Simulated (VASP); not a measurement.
# Al2Au: free energy less that at the narrowest width against fermi-Dirac width σ, fitted and tested on a withheld row

System: Al2Au, 2 Al and 1 Au in the cell, space group Fm-3m. From the study “Al2Au: convergence with the PAW data sets and smearing”.

Method: convergence of LDA results with the smearing; plane waves and PAW (VASP 6.6.1). Forces vanish by symmetry in this cell, so the series can't test them.

One cell and one 7×7×7 mesh.

The table, with one value held back:

```
Fermi-Dirac width σ (eV)  free energy less that at the narrowest width (meV/atom)
                    0.01                                                      0.0
                    0.05                                                     -1.5
                     0.1                                                     -5.7
                     0.2                                                        ?
                     0.5                                                   -118.5
```

Q: What free energy less that at the narrowest width should the row at fermi-Dirac width σ = 0.2 eV hold? Fit a suitable law to the other rows.

**Law.** In a metal whose density of states N is smooth at the Fermi level, smearing lowers the free energy by π² N σ²/6; the slope and curvature of N add a term in σ⁴, so the fit is a parabola in s = σ². In symbols, F = c0 + c1 s + c2 s², with free energy less that at the narrowest width in meV/atom.

**Fit.** Least squares on 4 rows gives c0 = 0.0066058, c1 = -576.458 and c2 = 409.728.

| Fermi-Dirac width σ (eV) | s | computed | fit | computed − fit |
| --- | --- | --- | --- | --- |
| 0.01 | 1.000e-4 | 0.0 | -0.05 | 0.05 |
| 0.05 | 0.0025 | -1.5 | -1.43 | -0.07 |
| 0.1 | 0.01 | -5.7 | -5.72 | 0.02 |
| 0.5 | 0.25 | -118.5 | -118.50 | 0.00 |

The linear term gives N = 0.35 states per eV and atom, an average over the width; on a finite mesh the narrowest widths see single levels, not a smooth N.

**Prediction.** At fermi-Dirac width σ = 0.2 eV, s = 0.04, so the law predicts -22.40 meV/atom. The computed value is -21.0 meV/atom, 1.40 above the prediction. The row lies between fitted rows, so this is an interpolation.

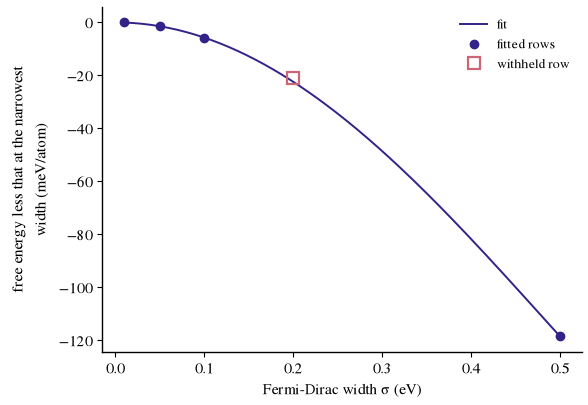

The rows, the fitted law and the withheld row.

Measured cost of this study's runs, whether or not they are used above (VASP, SCF, LDA, Al2Au, 3 atoms, k-mesh 7×7×7, cutoff 400 eV): 14 runs, 2.2 to 4 s each, on 4 MPI ranks of Intel Xeon 6975P-C (Granite Rapids), shared host.

[Lines on the potential files, build, host, timing and source positions are cut from VASP's logs without a mark.]

[Logs are printed without paths, hosts, clocks, repeated set-up lines and the standing remarks that a program may print on its own settings, such as how far it seeks lower states.]

[Hosts, paths, dates, database ids (printed as entryN), source tags and the programs' standing remarks are cut or masked in the printed files.]

[A measured line is paired with the nearest computed mode of its activity, which favours agreement.]

[In band tables of VASP the shares of atoms and orbitals are scaled to a sum of 1 inside the atoms' spheres.]
